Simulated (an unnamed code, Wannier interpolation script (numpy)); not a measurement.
# PdPt: Hall response under strain, part 2 of 2

How sensitive is the Hall response of PdPt to the lattice?

unnamed code; PBE, plane waves, spinors with spin–orbit coupling; Wannier interpolation.

So far, spin Hall conductivity: step 4 (interpolation on dense meshes) 2222; step 7 (Berry-phase sums) 2169.

## Step 9: Overlaps and projections

Level of this step: PBE plane-wave DFT on spinors with spin-orbit coupling, PAW potentials; Wannier functions (unnamed code).

The Wannier step is made anew for this run.

Trial orbitals: Pd 5s, Pd 5p, Pd 4d, Pt 6s, Pt 6p and Pt 5d (36 spinor functions). The windows are counted from the Fermi energy of the run before: outer to 40.7 eV above it, frozen to 3.0 eV.

input.yaml

```yaml
crystal:
  lattice:
    - [1.41192804, 0.81517703, 4.37795219]
    - [-1.41192804, 0.81517703, 4.37795219]
    - [0.0, -1.63035406, 4.37795219]
  atoms:
    - { symbol: Pd, position: [0.0, 0.0, 0.0] }
    - { symbol: Pt, position: [0.5, 0.5, 0.5] }
kpoints:
  mp_grid: { grid: [9, 9, 9] }
scf:
  occupations: { method: fermi_dirac, width: 0.05 }
  n_extra_bands: 18
  max_iter: 120
hamiltonian:
  xc: pbe
magnetization:
  noncollinear: true
  spin_orbit: true
checkpoint:
  read: ck
output:
  wannier:
    kmesh: [6, 6, 6]
    projections:
      - { species: Pd, l: s, shell: 5 }
      - { species: Pd, l: p, shell: 5 }
      - { species: Pd, l: d, shell: 4 }
      - { species: Pt, l: s, shell: 6 }
      - { species: Pt, l: p, shell: 6 }
      - { species: Pt, l: d, shell: 5 }
    seedname: w
    disentanglement:
      window: [12.27, 62.0]
      frozen_window: [12.27, 24.31]
      conv_tol: 1.0e-07
      mix: 1.0
    minimise: true
    conv_tol: 1.0e-05
    max_iter: 1500
    write_tb: true
```

The run is started by

```sh
$ dft run input.yaml --threads 4 --pin off --max-ram 9216MiB --backend cpu --events-out ev --progress --plain --runs-dir out
```

Numbers of over 12 decimals in the logs are rounded to 6 here.

Output:

```text
[...]
Crystal: 2 atoms, lattice volume = 30.233 Å³
Basis set: ecut = 420 eV, 585 PW (Γ), FFT grids on a1−a3, a2−a3, a3
Bands: 54, of which v1, the nominal top of the filled ones, is band 36 counted from 1 (35 counted from 0)
Symmetry: 12 space group operations + 12 with time reversal
[...]
k-points: 85 of 729
[...]
k-point 2: bands = [... 32 lower, 19.6606, 19.6606, 20.3491, 20.3491, 20.9593, 20.9593, 25.7265, 25.7265, ... 14 higher]
  k-point 84: bands = [... 32 lower, 19.3761, 19.3761, 19.7207, 19.7207, 20.4132, 20.4132, 20.9655, 20.9655, ... 14 higher]
Wannier search: line search 1 of at most 1500: gauge-dependent spread (as the search counts it) 18.2917448 Å², largest recent change 8.8e0 Å² and fall left 9.7e-2 Å² against conv_tol 1.0e-5 Å², 0 stops escaped
[key lines of the parts left out:]
SCF converged after 3 iterations
Magnetization: |M| = 0.0000 μB,  M = (+0.0000, +0.0000, +0.0000) μB
Free energy (F): -19532.648982 eV
Fermi energy:    21.305007 eV
```

The job ended after 47 s (4 threads of Intel Xeon Platinum 8375C at 2.90GHz (Ice Lake), shared host; peak memory 1.6 GiB; 2.4 min of CPU time).

Read from the output:

```
gauge-invariant spread                         : 28.47 Å²
total spread                                   : 35.78 Å²
line searches of the spread                    : 69
subspace iterations                            : 319
mean miss of frozen states between mesh points : 0.003187 eV
```

## Step 10: Sums over the zone

The script again builds its own model from the overlaps and sums it.

berry.in

```
seed = w
model = projections
fermi_energy = 21.30501
temperature = 300
threads = 4
electrons = 20
meshes = 18 18 18  36 36 36  54 54 54
reduce_mesh = true
outer_window = 12.27 61.81
frozen_window = 12.27 24.31
subspace_iterations = 15
spread_steps = 150
start = atomic
broadening = 0.1
bands_file = bands.tsv
path = 0 0 0  0.5 0.5 0.5  0.81021957 0.18978043 0.5  0.5 -0.18978043 0.18978043  0.5 -7e-10 5e-10  0 0 0
check_window = 1.5
```

The run is started by

```sh
$ python berry.py berry.in
```

Output:

```text
Wannier interpolation of Berry-phase quantities

 bands 88, functions 36, k-points 216 (6 6 6), neighbours 8
 states in the outer window: 64 to 70; frozen: 20 to 24
 subspace: Omega_I = 28.6477 A^2 after 15 iterations; least singular value of the projections 4.89e-02; spread descent 65 steps; share on the trial orbitals 0.9904
 total spread 46.3255 A^2
   n      centre (A)                     spread (A^2)
   1    0.0000    0.0000    0.0000     1.6098
   2    0.0000    0.0000    0.0000     1.6098
   3    0.0000    0.0000    0.0000     2.1953
   4    0.0000    0.0000    0.0000     2.1953
   5    0.0000    0.0000    0.0000     2.0194
   6    0.0000    0.0000    0.0000     2.0194
[...]
sums are averaged over 24 operations of the point group (12 with time reversal)
 Fermi level of the model for 20 electrons at 300 K: 21.3079 eV (+3 meV from the typed one)

 bands on the path within 1.5 eV of the Fermi level: miss against the run's own, r.m.s. 1.9 meV, largest 13 meV (840 levels)
 model ready after 43 s

 anomalous Hall conductivity at the Fermi level (S/cm)
   mesh            T = 0: yz          zx          xy    |  T: yz          zx          xy       seconds   points summed
   18   18   18          0.0         0.0         0.0  |         0.0         0.0         0.0       5.5      5832
   36   36   36          0.0         0.0         0.0  |         0.0         0.0         0.0       6.4      6912
   54   54   54          0.0         0.0         0.0  |         0.0         0.0         0.0      16.1     18360
 mesh 18 18 18: spin Hall z:xy x:yz y:zx    1926.5    1821.0    1667.8; orbital    -150.4       9.9      78.6; Nernst   0.000   0.000   0.000
 mesh 36 36 36: spin Hall z:xy x:yz y:zx    1960.8    1821.9    1709.7; orbital    -167.8     139.5     172.3; Nernst   0.000   0.000   0.000
 mesh 54 54 54: spin Hall z:xy x:yz y:zx    1980.9    1820.1    1694.5; orbital    -160.8     122.4     121.6; Nernst   0.000   0.000   0.000
 largest part removed by the averaging on the shifted mesh 18 18 18 (noise of model and mesh): ahc 0, shc 59, ohc 94

 at the Fermi level, T = 300 K: states below 19.996, density of states 3.313 /eV a cell
[...]
plasma energies xx yy zz (eV):    6.811    6.811    6.776
[...]
spin Hall conductivity ((hbar/e) S/cm); rows current, columns field
   x      -117.3        0.0        0.0
             0.0      117.3     1820.1
             0.0    -1694.5        0.0
   y         0.0      117.3    -1820.1
           117.3        0.0        0.0
          1694.5        0.0        0.0
   z         0.0     1980.9        0.0
         -1980.9        0.0        0.0
             0.0        0.0        0.0
 orbital (atom-centred) Hall conductivity ((hbar/e) S/cm); rows current, columns field
   x      -187.5        0.0        0.0
             0.0      187.5      122.4
             0.0     -121.6        0.0
   y         0.0      187.5     -122.4
           187.5        0.0        0.0
           121.6        0.0        0.0
   z         0.0     -160.8        0.0
           160.8        0.0        0.0
             0.0        0.0        0.0
[...]
done after 71 s
```

Run time: 71 s. Hardware: 4 threads; peak memory 1 GiB; 2.7 min of CPU time.

The model follows the run's bands within 1.5 eV of the Fermi energy to 1.9 meV r.m.s. and 13 meV at worst, inside the 50 and 400 meV that were set as limits.

On the meshes from coarse to fine the spin Hall component z:xy at 300 K reads 1926, 1961 and 1981 (hbar/e) S/cm. The last step changes it by about 1 %, so at the Fermi energy the sum has settled for this model.

## Step 11: The runs together

```tsv
run	spin Hall conductivity ((hbar/e) S/cm)	miss along the path near the Fermi energy, r.m.s. (eV)	core-minutes
unstrained	2222	0.00266	7.6
volume strain -0.060	2169	0.00338	7.2
axial strain -0.040	1981	0.00189	8.3
```

The runs together, line z:xy. The spin Hall conductivity, z:xy by shift of the Fermi energy, zero at the neutral filling; values in (hbar/e) S/cm:

```tsv
shift of the Fermi energy (eV)	unstrained	volume strain -0.060	axial strain -0.040
-1.4	-383	-173	-193
-1.2	63.5	150	9.50
-1.0	276	302	362
-0.8	515	485	666
-0.6	790	695	1126
-0.4	1480	1454	1895
-0.2	2230	2105	1930
0.0	2222	2169	1981
0.2	1835	1888	1590
0.4	1368	1440	1233
0.6	1053	1134	1027
0.8	799	883	739
1.0	607	657	572
1.2	499	536	472
1.4	409	438	403
```

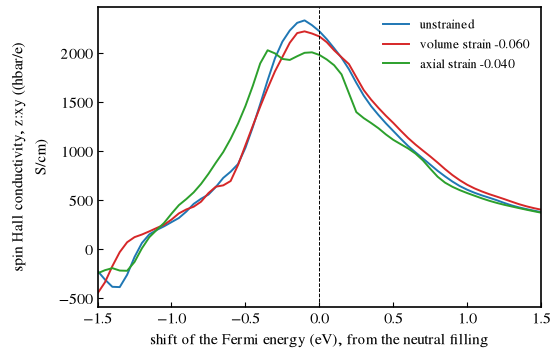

Spin Hall conductivity, z:xy, plotted against shift of the Fermi energy.

The three components z:xy, x:yz and y:zx, in (ħ/e) S/cm:

```tsv
run	z:xy	x:yz	y:zx
unstrained	2222	1925	1759
volume strain -0.060	2169	2049	1853
axial strain -0.040	1981	1820	1694
```

## Step 12: Results

* spin Hall conductivity z:xy, unstrained: 2222 (hbar/e) S/cm
* spin Hall conductivity z:xy, volume strain -0.060: 2169 (hbar/e) S/cm
* spin Hall conductivity z:xy, axial strain -0.040: 1981 (hbar/e) S/cm

The component that moves most, z:xy, spans 1981 to 2222 (ħ/e) S/cm over the 3 runs whose values stand. Atoms moved with the cell and were not relaxed. The key l_leaves_out is set in some of the runs alone, so the orbital Hall values in their logs rest on different operators. Some of the Wannier steps also ran the program's own minimisation, which adds to their cost and isn't used in the sums. Axial strain changes the main axis by the stated share at fixed volume. Only the intrinsic part is computed; wherever there are carriers, scattering adds side-jump and skew parts of either sign. The cell comes from a database of computed structures and need not be a phase that has been made.

[Logs and program files are shortened in this print: banners, set-up blocks, solver, clock and traceback lines can be left out without a mark of their own.]

[Logs are printed without paths, hosts, clocks, repeated set-up lines and the standing remarks that a program may print on its own settings, such as how far it seeks lower states.]

[Hosts, paths, dates, database ids (printed as entryN), source tags and the programs' standing remarks are cut or masked in the printed files.]

[Where a cell is said to come from a database of computed structures, the database is the Materials Project.]

[Lattice constants of own cells that a recipe calls measured were typed without a cited source.]
